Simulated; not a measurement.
**Run report: Al, geometry relaxation**

The run: geometry relaxation of Al (slab, 8 atoms in the cell). Method and program: DFT PBE, scalar-relativistic, plane waves, PAW, PAW set soft_1, no spin polarisation.

The structure derives from a Materials Project entry. The input holds or restrains some coordinates. Forces given for the steps count only the free coordinates. Figures and captions count atoms from 1; the log counts them from 0 in places.

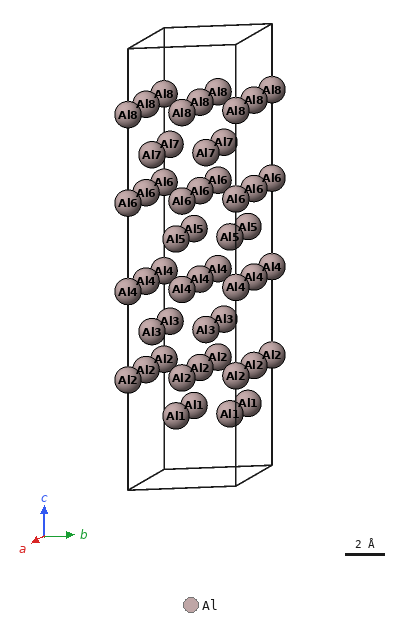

**Figure 1.** The input geometry (spheres-only view of the 2 × 2 repeat of the cell, with the vacuum cut short, seen slightly off an axis; atoms are numbered from 1 in the order of the input). An atom can appear more than once, as a periodic image.

The input
```yaml
crystal:
  lattice:
    - [2.8535431553, 0.0, 0.0]
    - [-1.4267715776, 2.4712408633, 0.0]
    - [0.0, 0.0, 30.4175525083]
  atoms:
    - { symbol: Al, position: [0.3333333333, 0.6666666667, 0.2301302841] }
    - { symbol: Al, position: [0.0, 0.0, 0.3072359172] }
    - { symbol: Al, position: [0.6666666667, 0.3333333333, 0.3843415503] }
    - { symbol: Al, position: [0.0, 0.0, 0.4614471834] }
    - { symbol: Al, position: [0.3333333333, 0.6666666667, 0.5385528166] }
    - { symbol: Al, position: [0.0, 0.0, 0.6156584497] }
    - { symbol: Al, position: [0.6666666667, 0.3333333333, 0.6927640828] }
    - { symbol: Al, position: [0.0, 0.0, 0.7698697159] }
basis:
  ecutwfc: 420
kpoints:
  mp_grid: { grid: [12, 12, 1] }
hamiltonian:
  xc: pbe
  pseudopotentials: { kind: paw, paw: { folder: soft_1 } }
scf:
  occupations: { method: gaussian, width: 0.1 }
output:
  forces: true
  eigenvalues: true
relax:
  adjacent_minimum: "off"
  f_tol: 0.03
  max_steps: 50
  constraints: [{ sites: [0, 1, 2, 3] }]
efield:
  axis: 3
  dipole_correction: true
  ramp_width: 0.04
```

Hardware: 1 thread of Arm Neoverse V1, 24 GiB of memory available, shared host.

Launched with:
```bash
dft run input.yaml --threads 1 --pin off --max-ram 3072MiB --backend cpu --events-out ev --progress --plain --runs-dir out
```

Output
```
Engine: dft, aarch64-unknown-linux-gnu
Pseudopotentials: kind: paw
Pseudopotential: Al, paw, valence charge 3, recommended cutoff 420 eV (normal), [file]
Functional definition: PBE
  parameter kappa = 0.804
  parameter beta = 0.06672455060314922
  exchange = pbe_x(kappa = kappa, mu = beta*pi^2/3)
  correlation = pbe_c(beta = beta)
Crystal: 8 atoms, lattice volume = 214.498 Å³
Basis set: ecut = 420 eV, 4217 PW (Γ), exchange–correlation on 40×40×432 points (8 copies of the dense FFT grid, shifted against one another)
Bands: 20, of which v1, the nominal top of the filled ones, is band 12 counted from 1 (11 counted from 0)
Symmetry: 6 space group operations
Space group: P3m1 (ITA 156), of the structure as read, at distance tolerance 6.0e-5 Å
k-points: 19 of 144 (time reversal used)
Non-local potential: Al, projectors of the file, l = 0: 2, l = 1: 2, l = 2: 1
PAW form: soft (Blöchl's): semilocal exchange-correlation on the pseudo side does not see the compensation charge
PAW one-centre angular grid: Al, 110 points (default); XC on 64 Gauss nodes
Initial density: superposition of atomic densities (neutral atoms: chi_scale 0, normalization atom)
Initial wavefunctions: pseudopotential atomic-orbital guess
Functional: x = pbe(κ = 0.804, μ = 0.2195149727645171), c = pbe(β = 0.06672455060314922)
SCF iter   1: F=—  HF=-4300.057196 eV  |F-HF|=—  |Δ(HF+E_count)|=         —  Δρ=2.01e-2  dr2=1.11e1  ethr=3.10e-3  p=0.000 e·Å  D=7.78e-14 V/Å  ΔV_dip=-0.00 eV  dr2_dipole=3.86e-4  V_vac-E_F(+/−)=6.84/6.84 eV  ⟨swp⟩=9.2  Hψ=2807  notcnv=0  defer=1
efield: sawtooth ramp at fractional position 0.9800 (placed from the atoms, in the widest stretch of the axis that holds none; the zero of the levels goes with the place), width 0.0400; the density the first Hamiltonian is built on has a dipole p = 0.000 e·Å; the dipole correction subtracts the counter field D = 7.78e-14 V/Å, which shifts the + side's vacuum level by -0.00 eV against the − side's; the planar-averaged density in the ramp window peaks in size at 1.1e-8 e/Å³
preconditioner: auto → LDOS  [metal: Δε(μ)=0.021 eV  Ē_g=7.073 eV  σ=0.100 eV  W_gap=0.12  n_scr=18 (ndim 8)  ℏωp=12.4 eV  f_vac=0.294  D(μ)=3.16/eV (n_scr^D=14)  β→1.0]
SCF iter   2: F=—  HF=-4299.277434 eV  |F-HF|=—  |Δ(HF+E_count)|=   7.80e-1  Δρ=7.06e-3  dr2=9.42e-1  ethr=3.10e-3  p=-0.003 e·Å  D=-2.18e-3 V/Å  ΔV_dip=0.07 eV  dr2_dipole=1.16e-1  V_vac-E_F(+/−)=3.94/3.87 eV  ⟨swp⟩=3.9  Hψ=918  notcnv=0  defer=38
SCF iter   3: F=—  HF=-4299.254383 eV  |F-HF|=—  |Δ(HF+E_count)|=   2.31e-2  Δρ=2.27e-3  dr2=1.71e-1  ethr=3.10e-3  p=0.003 e·Å  D=2.53e-3 V/Å  ΔV_dip=-0.08 eV  dr2_dipole=9.96e-2  V_vac-E_F(+/−)=4.41/4.48 eV  ⟨swp⟩=2.8  Hψ=590  notcnv=0  defer=41
SCF iter   4: F=—  HF=-4299.239588 eV  |F-HF|=—  |Δ(HF+E_count)|=   1.48e-2  Δρ=4.76e-4  dr2=3.77e-3  ethr=7.14e-4  p=0.001 e·Å  D=7.94e-4 V/Å  ΔV_dip=-0.02 eV  dr2_dipole=2.07e-5  V_vac-E_F(+/−)=4.25/4.28 eV  ⟨swp⟩=2.1  Hψ=536  notcnv=0  defer=40
SCF iter   5: F=—  HF=-4299.239371 eV  |F-HF|=—  |Δ(HF+E_count)|=   2.17e-4  Δρ=1.30e-4  dr2=2.63e-4  ethr=1.57e-5  p=0.001 e·Å  D=9.36e-4 V/Å  ΔV_dip=-0.03 eV  dr2_dipole=1.55e-4  V_vac-E_F(+/−)=4.16/4.19 eV  ⟨swp⟩=2.2  Hψ=608  notcnv=0  defer=40
SCF iter   6: F=—  HF=-4299.239401 eV  |F-HF|=—  |Δ(HF+E_count)|=   3.07e-5  Δρ=3.07e-5  dr2=4.27e-5  ethr=1.09e-6  p=0.001 e·Å  D=8.77e-4 V/Å  ΔV_dip=-0.03 eV  dr2_dipole=1.15e-5  V_vac-E_F(+/−)=4.15/4.18 eV  ⟨swp⟩=2.1  Hψ=476  notcnv=0  defer=40
SCF iter   7: F=-4299.239400 eV  HF=-4299.239402 eV  |F-HF|=1.04e-6  |Δ(HF+E_count)|=   1.23e-7  Δρ=9.62e-6  dr2=1.42e-6  ethr=9.38e-8  p=0.001 e·Å  D=9.19e-4 V/Å  ΔV_dip=-0.03 eV  dr2_dipole=1.15e-8  V_vac-E_F(+/−)=4.15/4.17 eV  ⟨swp⟩=20.1  Hψ=2665  notcnv=0
SCF 1 converged in 7 iterations: F = -4299.239400 eV  dr2 = 1.42e-6
  greatest PAW one-centre occupation: 0.466 electrons in one spin orbital (limit 2), on the Al atom at site 7 (counted from 0), in its partial waves of l = 0
relax step   1: F+E_penalty+E_count = -4299.23940048 eV  Δ(F+E_penalty+E_count) = +0.000e0 eV  max|allowed force component| = 1.247e-1 eV/Å  Δτ_max = 0.0000 Å  (7 SCF iters, dr2 threshold 2.25e-5 eV, accepted)
Initial density: handed on by an earlier stage of this run
Initial wavefunctions: those handed on with the density
iter 1 solved again at ethr=3.26e-4 eV; its pass at ethr=3.10e-3 eV (dr2=7.81e-2 eV) is discarded
SCF iter   1: F=—  HF=-4299.246161 eV  |F-HF|=—  |Δ(HF+E_count)|=         —  Δρ=1.07e-3  dr2=6.63e-2  ethr=3.26e-4  p=0.001 e·Å  D=9.19e-4 V/Å  ΔV_dip=-0.03 eV  dr2_dipole=2.40e-2  V_vac-E_F(+/−)=4.14/4.16 eV  ⟨swp⟩=1.1  Hψ=1431  notcnv=0  defer=38
efield: sawtooth ramp at fractional position 0.9800 (handed on by an earlier solve), width 0.0400; the density the first Hamiltonian is built on has a dipole p = 0.001 e·Å; the dipole correction subtracts the counter field D = 9.19e-4 V/Å, which shifts the + side's vacuum level by -0.03 eV against the − side's; the planar-averaged density in the ramp window peaks in size at 2.4e-6 e/Å³
preconditioner: auto → LDOS  [insulator: Δε(μ)=0.149 eV  Ē_g=6.853 eV  σ=0.100 eV  W_gap=0.71  n_scr=18 (ndim 8)  ℏωp=12.4 eV  f_vac=0.305  D(μ)=1.70/eV (n_scr^D=10)  ε∞_Penn≈4.3  β→1.0]
SCF iter   2: F=—  HF=-4299.245078 eV  |F-HF|=—  |Δ(HF+E_count)|=   1.08e-3  Δρ=8.36e-4  dr2=5.49e-2  ethr=2.76e-4  p=-0.001 e·Å  D=-6.48e-4 V/Å  ΔV_dip=0.02 eV  dr2_dipole=1.72e-2  V_vac-E_F(+/−)=4.19/4.17 eV  ⟨swp⟩=2.2  Hψ=459  notcnv=0  defer=38
SCF iter   3: F=—  HF=-4299.243128 eV  |F-HF|=—  |Δ(HF+E_count)|=   1.95e-3  Δρ=1.09e-4  dr2=2.55e-4  ethr=2.29e-4  p=0.001 e·Å  D=1.18e-3 V/Å  ΔV_dip=-0.04 eV  dr2_dipole=5.40e-5  V_vac-E_F(+/−)=4.14/4.17 eV  ⟨swp⟩=1.4  Hψ=366  notcnv=0  defer=38
SCF iter   4: F=—  HF=-4299.243051 eV  |F-HF|=—  |Δ(HF+E_count)|=   7.72e-5  Δρ=4.87e-5  dr2=1.15e-4  ethr=1.06e-6  p=0.002 e·Å  D=1.49e-3 V/Å  ΔV_dip=-0.05 eV  dr2_dipole=4.08e-5  V_vac-E_F(+/−)=4.13/4.17 eV  ⟨swp⟩=2.3  Hψ=625  notcnv=0  defer=38
SCF iter   5: F=—  HF=-4299.243045 eV  |F-HF|=—  |Δ(HF+E_count)|=   5.58e-6  Δρ=1.83e-5  dr2=7.91e-6  ethr=4.79e-7  p=0.002 e·Å  D=1.43e-3 V/Å  ΔV_dip=-0.04 eV  dr2_dipole=2.57e-7  V_vac-E_F(+/−)=4.13/4.17 eV  ⟨swp⟩=1.0  Hψ=345  notcnv=0  defer=38
SCF iter   6: F=-4299.243045 eV  HF=-4299.243045 eV  |F-HF|=4.50e-7  |Δ(HF+E_count)|=   2.91e-7  Δρ=3.90e-6  dr2=3.54e-7  ethr=4.05e-9  p=0.002 e·Å  D=1.42e-3 V/Å  ΔV_dip=-0.04 eV  dr2_dipole=1.46e-7  V_vac-E_F(+/−)=4.13/4.17 eV  ⟨swp⟩=17.1  Hψ=2495  notcnv=0
SCF 2 converged in 6 iterations: F = -4299.243045 eV  dr2 = 3.54e-7
  greatest PAW one-centre occupation: 0.465 electrons in one spin orbital (limit 2), on the Al atom at site 7 (counted from 0), in its partial waves of l = 0
relax step   2: F+E_penalty+E_count = -4299.24304487 eV  Δ(F+E_penalty+E_count) = -3.644e-3 eV  max|allowed force component| = 4.017e-2 eV/Å  Δτ_max = 0.0651 Å  (6 SCF iters, dr2 threshold 9.72e-7 eV, accepted)
SCF iter   1: F=—  HF=-4299.243471 eV  |F-HF|=—  |Δ(HF+E_count)|=         —  Δρ=2.21e-4  dr2=2.44e-3  ethr=9.43e-5  p=0.002 e·Å  D=1.42e-3 V/Å  ΔV_dip=-0.04 eV  dr2_dipole=8.22e-4  V_vac-E_F(+/−)=4.13/4.17 eV  ⟨swp⟩=2.9  Hψ=917  notcnv=0  defer=35
efield: sawtooth ramp at fractional position 0.9800 (handed on by an earlier solve), width 0.0400; the density the first Hamiltonian is built on has a dipole p = 0.002 e·Å; the dipole correction subtracts the counter field D = 1.42e-3 V/Å, which shifts the + side's vacuum level by -0.04 eV against the − side's; the planar-averaged density in the ramp window peaks in size at 3.2e-6 e/Å³
preconditioner: auto → LDOS  [insulator: Δε(μ)=0.118 eV  Ē_g=6.855 eV  σ=0.100 eV  W_gap=0.59  n_scr=18 (ndim 8)  ℏωp=12.4 eV  f_vac=0.305  D(μ)=2.04/eV (n_scr^D=12)  ε∞_Penn≈4.3  β→1.0]
SCF iter   2: F=—  HF=-4299.243380 eV  |F-HF|=—  |Δ(HF+E_count)|=   9.12e-5  Δρ=1.38e-4  dr2=4.88e-4  ethr=1.02e-5  p=0.002 e·Å  D=1.56e-3 V/Å  ΔV_dip=-0.05 eV  dr2_dipole=6.86e-5  V_vac-E_F(+/−)=4.13/4.17 eV  ⟨swp⟩=1.2  Hψ=563  notcnv=0  defer=35
SCF iter   3: F=—  HF=-4299.243339 eV  |F-HF|=—  |Δ(HF+E_count)|=   4.11e-5  Δρ=2.10e-5  dr2=5.12e-6  ethr=2.03e-6  p=0.002 e·Å  D=1.31e-3 V/Å  ΔV_dip=-0.04 eV  dr2_dipole=1.70e-6  V_vac-E_F(+/−)=4.13/4.17 eV  ⟨swp⟩=2.2  Hψ=497  notcnv=0  defer=35
SCF iter   4: F=—  HF=-4299.243368 eV  |F-HF|=—  |Δ(HF+E_count)|=   2.88e-5  Δρ=8.13e-6  dr2=9.68e-7  ethr=2.13e-8  p=0.002 e·Å  D=1.34e-3 V/Å  ΔV_dip=-0.04 eV  dr2_dipole=5.37e-7  V_vac-E_F(+/−)=4.13/4.17 eV  ⟨swp⟩=2.5  Hψ=637  notcnv=0  defer=35
SCF iter   5: F=-4299.243368 eV  HF=-4299.243368 eV  |F-HF|=2.45e-8  |Δ(HF+E_count)|=   1.11e-7  Δρ=1.56e-6  dr2=2.45e-8  ethr=4.17e-10  p=0.002 e·Å  D=1.32e-3 V/Å  ΔV_dip=-0.04 eV  dr2_dipole=7.64e-9  V_vac-E_F(+/−)=4.13/4.17 eV  ⟨swp⟩=10.6  Hψ=2111  notcnv=0
SCF 3 converged in 5 iterations: F = -4299.243368 eV  dr2 = 2.45e-8
relax step   3: F+E_penalty+E_count = -4299.24336809 eV  Δ(F+E_penalty+E_count) = -3.232e-4 eV  max|allowed force component| = 3.259e-3 eV/Å  Δτ_max = 0.0077 Å  (5 SCF iters, accepted)
```

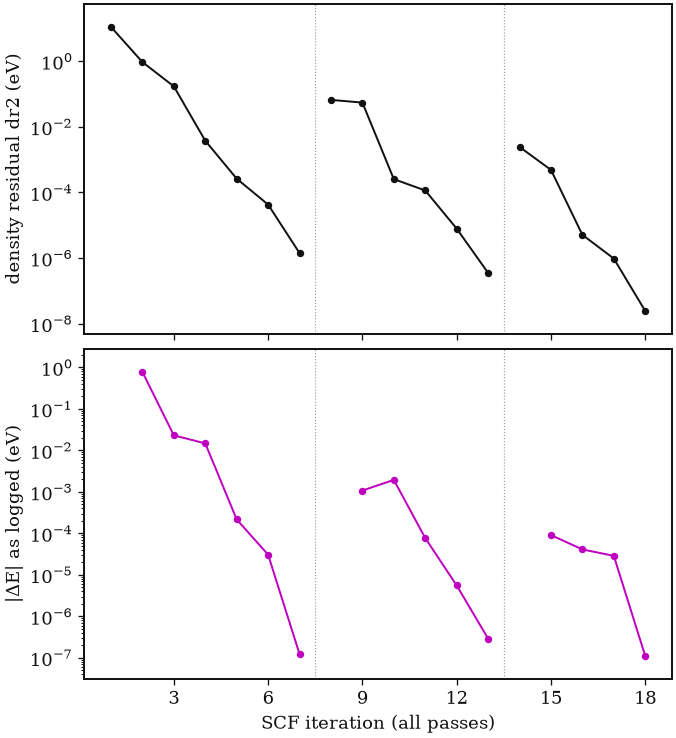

**Figure 2.** Convergence of the self-consistent field: density residual dr2 and size of the energy change against the SCF iteration. The dotted lines part the SCF passes of the relaxation: geometry steps, rejected trials and re-solves on a re-selected basis. The passes take 7, 6 and 5 iterations.

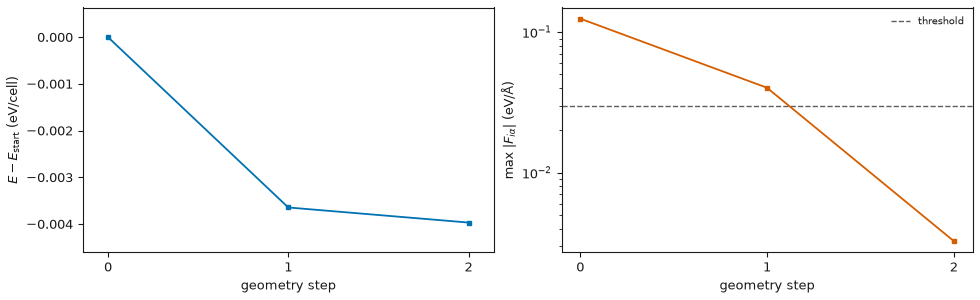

**Figure 3.** Progress of the restrained relaxation, step by step (the first geometry is step 0 here and step 1 in the log).

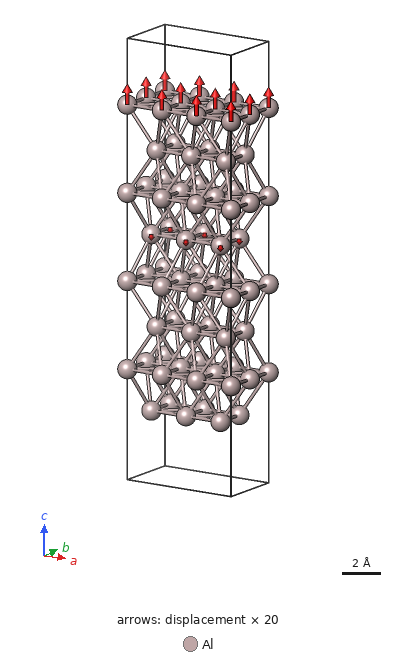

**Figure 4.** The starting structure with the displacements as red arrows, magnified 20 times (ball-and-stick view of the 3 × 2 repeat of the cell, with the vacuum cut short, seen slightly off an axis). The largest move is that of Al8, 0.057 Å. The cell doesn't change. Distances before and after: Al7–Al8 2.866 → 2.908 Å, Al4–Al5 2.866 → 2.851 Å, Al5–Al6 2.866 → 2.876 Å. Over 2 geometry steps the energy falls by 4.0 meV per cell of the calculation. The largest force component goes from 0.12 to 0.0033 eV/Å. (Atoms are counted from 1 in the order of the input.)

```
SCF converged after 5 iterations
Free energy (F): -4299.243368 eV
Harris-Foulkes:  -4299.243368 eV  (|F-HF|=2.45e-8)
Internal energy: -4299.233367 eV  (E = F + TS)
E sigma→0 (E₀):  -4299.238367 eV
Entropy (-TS):   -0.010001 eV (-1.250 meV/atom)
Fermi energy:    3.283521 eV
Dipole field:    D = 0.001432 V/Å  (p = 0.001698 e·Å, saw-weighted, corrected)
Work function:   Φ+ = 4.1301 eV   Φ− = 4.1737 eV
Levels:          The Fermi level and band energies are counted from a zero that moves with the ramp; work functions are not
--- Per-component energies (eV) ---
  E_band       = -22.039168
  E_kinetic    = 175.694983
  E_local      = -5411.063260  (includes V_loc(G=0)·N_el)
  E_nonlocal   = 80.401815
  E_hartree    = 2695.395116
  E_xc         = -299.017078
  E_vxc        = -229.992214  (∫ρ·V_xc dr)
  E_paw        = -3755.084362  (= ΣΔE_a)
  E_vpaw       = -27.863288  (= ΣTr[D̂ρ^β])
  E_aug_tail   = -0.000016  (compensation charges beyond the density's cutoff)
  E_efield     = 0.000001  (sawtooth field / dipole correction)
  E_vefield    = -0.000169  (∫n·V_field dr)
  E_ewald      = 2214.439434
  E_smearing   = -0.010001  (= −TS)
  E_closure    = 0.000000  (closes the sum)
  Σ components = -4299.243368   (vs F -4299.243368, Δ=0.00e0)
--- Forces (eV/Å), atoms counted from 1 ---
  atom   1  Al     0.00000000     0.00000000    -0.04437062
  atom   2  Al     0.00000000    -0.00000000     0.01970013
  atom   3  Al     0.00000000    -0.00000000     0.00812703
  atom   4  Al    -0.00000000    -0.00000000     0.01260485
  atom   5  Al    -0.00000000     0.00000000     0.00216416
  atom   6  Al     0.00000000     0.00000000    -0.00056287
  atom   7  Al     0.00000000    -0.00000000    -0.00092403
  atom   8  Al    -0.00000000     0.00000000     0.00325928
  max |Σ_I F_I| component: 2.08e-6 eV/Å
--- Band table (eV; the first three rows and the last of 19) ---
  k-point 0: bands = ["-7.6326", "-7.3316", "-6.8725", "-6.2099", "-5.4059", "-4.4184", "-3.2767", "-1.9415", "-0.5973", "0.9898", "2.6026", "4.2518", "5.7587", "6.9088", "7.2565", "8.6210", "8.7048", "10.7990", "10.8472", "13.2716"]
  k-point 1: bands = ["-7.4646", "-7.1639", "-6.7053", "-6.0433", "-5.2401", "-4.2534", "-3.1126", "-1.7771", "-0.4400", "1.1476", "2.7584", "4.4051", "5.9121", "7.0661", "7.4199", "8.7657", "8.8576", "10.8904", "10.9535", "11.5953"]
  k-point 2: bands = ["-6.9620", "-6.6621", "-6.2049", "-5.5447", "-4.7439", "-3.7598", "-2.6218", "-1.2866", "0.0315", "1.6180", "3.2199", "4.8531", "6.3494", "7.4938", "7.8843", "8.4876", "8.6744", "9.0866", "9.2580", "9.4496"]
  k-point 18: bands = ["0.0983", "0.2450", "0.2453", "0.3705", "0.5181", "0.5246", "0.7484", "0.9145", "0.9393", "1.3217", "1.4552", "1.5965", "2.3760", "2.4699", "2.6995", "3.0083", "3.4872", "3.5056", "4.5718", "4.5854"]
--- Relaxed structure (3 steps of the walk, 3 accepted, 0 SCFs on fresh bases) ---
  F+E_penalty+E_count = -4299.24336809 eV   max|allowed force component| = 3.259e-3 eV/Å
  atoms:
    - { symbol: Al, position: [0.33333333333333337, 0.6666666666666667, 0.23013028409999997] }
    - { symbol: Al, position: [0.0, 0.0, 0.30723591719999993] }
    - { symbol: Al, position: [0.6666666666666667, 0.3333333333333333, 0.38434155029999995] }
    - { symbol: Al, position: [0.0, 0.0, 0.46144718339999996] }
    - { symbol: Al, position: [0.33333333333333337, 0.6666666666666667, 0.5379472556385405] }
    - { symbol: Al, position: [3.221260442438251e-33, 6.442520884989388e-33, 0.6154600374346074] }
    - { symbol: Al, position: [0.6666666666666667, 0.3333333333333333, 0.6929910884515742] }
    - { symbol: Al, position: [7.785911519005867e-33, 1.4131981296114165e-32, 0.7717560171369113] }
```

Trajectory as extended XYZ (Å, eV, eV/Å), 3 frames, from step=1 to step=3
```
8
Lattice="2.8535 0.0000 0.0000 -1.4268 2.4712 0.0000 0.0000 0.0000 30.4176" Properties=species:S:1:pos:R:3:forces:R:3 step=1 energy=-4299.23940
Al    0.0000    1.6475    7.0000    0.0000   0.0000  -0.0472
Al    0.0000    0.0000    9.3454    0.0000   0.0000   0.0191
Al    1.4268    0.8237   11.6907    0.0000   0.0000   0.0037
Al    0.0000    0.0000   14.0361    0.0000   0.0000   0.0689
Al    0.0000    1.6475   16.3815    0.0000   0.0000  -0.0801
Al    0.0000    0.0000   18.7268    0.0000   0.0000   0.0105
Al    1.4268    0.8237   21.0722    0.0000   0.0000  -0.0996
Al    0.0000    0.0000   23.4176    0.0000   0.0000   0.1247
8
Lattice="2.8535 0.0000 0.0000 -1.4268 2.4712 0.0000 0.0000 0.0000 30.4176" Properties=species:S:1:pos:R:3:forces:R:3 step=2 energy=-4299.24305
Al    0.0000    1.6475    7.0000    0.0000   0.0000  -0.0436
Al    0.0000    0.0000    9.3454    0.0000   0.0000   0.0193
Al    1.4268    0.8237   11.6907    0.0000   0.0000   0.0095
Al    0.0000    0.0000   14.0361    0.0000   0.0000  -0.0087
Al    0.0000    1.6475   16.3555    0.0000   0.0000   0.0328
Al    0.0000    0.0000   18.7172    0.0000   0.0000  -0.0200
Al    1.4268    0.8237   21.0727    0.0000   0.0000   0.0402
Al    0.0000    0.0000   23.4826    0.0000   0.0000  -0.0294
8
Lattice="2.8535 0.0000 0.0000 -1.4268 2.4712 0.0000 0.0000 0.0000 30.4176" Properties=species:S:1:pos:R:3:forces:R:3 step=3 energy=-4299.24337
Al    0.0000    1.6475    7.0000    0.0000   0.0000  -0.0444
Al    0.0000    0.0000    9.3454    0.0000   0.0000   0.0197
Al    1.4268    0.8237   11.6907    0.0000   0.0000   0.0081
Al    0.0000    0.0000   14.0361    0.0000   0.0000   0.0126
Al    0.0000    1.6475   16.3630    0.0000   0.0000   0.0022
Al    0.0000    0.0000   18.7208    0.0000   0.0000  -0.0006
Al    1.4268    0.8237   21.0791    0.0000   0.0000  -0.0009
Al    0.0000    0.0000   23.4749    0.0000   0.0000   0.0033
```

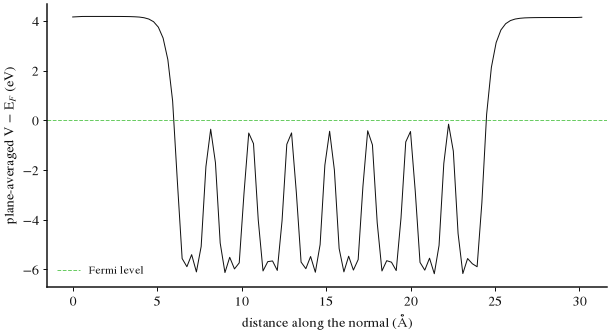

**Figure 5.** Plane average of the electrostatic potential energy of an electron across the cell, from the Fermi level. The vacuum level lies 4.13 eV above the Fermi level on the upper side and 4.17 eV on the lower.

Key numbers

- outcome: converged under the restraints of the input
- electrons treated: 24
- free energy: −4299.2434 eV
- work function, top face: 4.13 eV
- work function, bottom face: 4.17 eV
- Fermi energy: 3.284 eV
- gap on the k-point mesh: none (metallic)
- final volume: 214.50 Å³
- work function (upper face): 4.13 eV
- largest force (length of the vector) at the end, held atoms and coordinates included: 0.044 eV/Å
- wall time: 27 s
- peak memory: 0.38 GiB
